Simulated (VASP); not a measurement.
# Fe2CoO4: electronic free energy of the static lattice less the lowest against volume, fitted and tested on a withheld row

System: Fe2CoO4, 4 Fe, 2 Co and 8 O in the cell, space group Fd-3m. From the study “Fe2CoO4: structure and properties in VASP”.

Method: SCAN, spin-polarised from a ferromagnetic start; plane waves and PAW (Fe, Co, O) (VASP 6.6.1). Settings shared by all rows: PAW datasets (Fe, Co, O), PAW release PBE 64, 4×4×4 k-mesh, ENCUT 520 eV, ISMEAR 0, SIGMA 0.05 eV, starting moments on Co, Fe and O, summing to 25.236 μB. The run is spin-polarised, with a total moment of 26.00 μB a cell. Semilocal functionals usually underestimate gaps. Only the typed magnetic starts were tried, so the magnetic ground state may differ and with it the other results. No search among competing phases was made, and a listed structure need not be the one stable at ambient conditions. All values are for a static lattice at zero temperature.

Each row is one run; the cell is scaled evenly and the fractional positions agree within 0.0002.

Computed values, one withheld:

| volume (Å³/atom) | electronic free energy of the static lattice less the lowest (meV/atom) |
| --- | --- |
| 10.039 | 28.78 |
| 10.253 | 12.77 |
| 10.466 | 3.49 |
| 10.68 | 0.00 |
| 10.893 | 1.92 |
| 11.107 | 8.59 |
| 11.321 | ? |

Q: Choose a law, fit it, and give the withheld electronic free energy of the static lattice less the lowest (volume = 11.321 Å³/atom).

**Law.** Energy against volume follows the Birch–Murnaghan form, which is a polynomial in the Eulerian strain: third order, a cubic in t = (V/10.68)^(−2/3) − 1. In symbols, E = c0 + c1 t + c2 t² + c3 t³, with electronic free energy of the static lattice less the lowest in meV/atom.

**Fit.** Least squares on 6 rows gives c0 = 0.024799, c1 = 50.0299, c2 = 14888.6 and c3 = 2961.71.

| volume (Å³/atom) | t | computed | fit | computed − fit |
| --- | --- | --- | --- | --- |
| 10.039 | 0.042127 | 28.78 | 28.776 | 0.004 |
| 10.253 | 0.027575 | 12.77 | 12.787 | -0.017 |
| 10.466 | 0.013585 | 3.49 | 3.460 | 0.030 |
| 10.68 | 0 | 0.00 | 0.025 | -0.025 |
| 10.893 | -0.013079 | 1.92 | 1.911 | 0.009 |
| 11.107 | -0.025797 | 8.59 | 8.591 | -0.001 |

The slope vanishes at t = -0.001681, so the minimum lies at V = 10.68 × (1 + t)^(−3/2) = 10.71 Å³/atom. There B = V d²E/dV² = (4/9)(1 + t)² (d²E/dt²) / V = 197 GPa.

**Prediction.** At volume = 11.321 Å³/atom, t = -0.038112, so the law predicts 19.581 meV/atom. The computed value is 19.68 meV/atom, 0.099 above the prediction. The row lies beyond the fitted rows, so this is an extrapolation. The miss is 5.5 times the rms residual of the fit, 0.018.

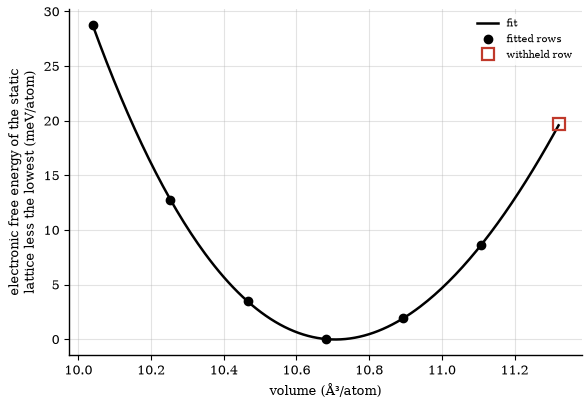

The rows, the fitted law and the withheld row.

Wall times in the study that this comes from, which may hold more runs than are used here (VASP, SCF, SCAN, spin-polarised, Fe2CoO4, 14 atoms, k-mesh 4×4×4, cutoff 520 eV): 7 runs, 2.7 to 4.3 min each, on 8 MPI ranks of Intel Xeon Platinum 8488C (Sapphire Rapids), shared host.

[Hosts, paths, dates, database ids (printed as entryN), source tags and the programs' standing remarks are cut or masked in the printed files.]

[A measured line is paired with the nearest computed mode of its activity, which favours agreement.]

[In band tables of VASP the shares of atoms and orbitals are scaled to a sum of 1 inside the atoms' spheres.]
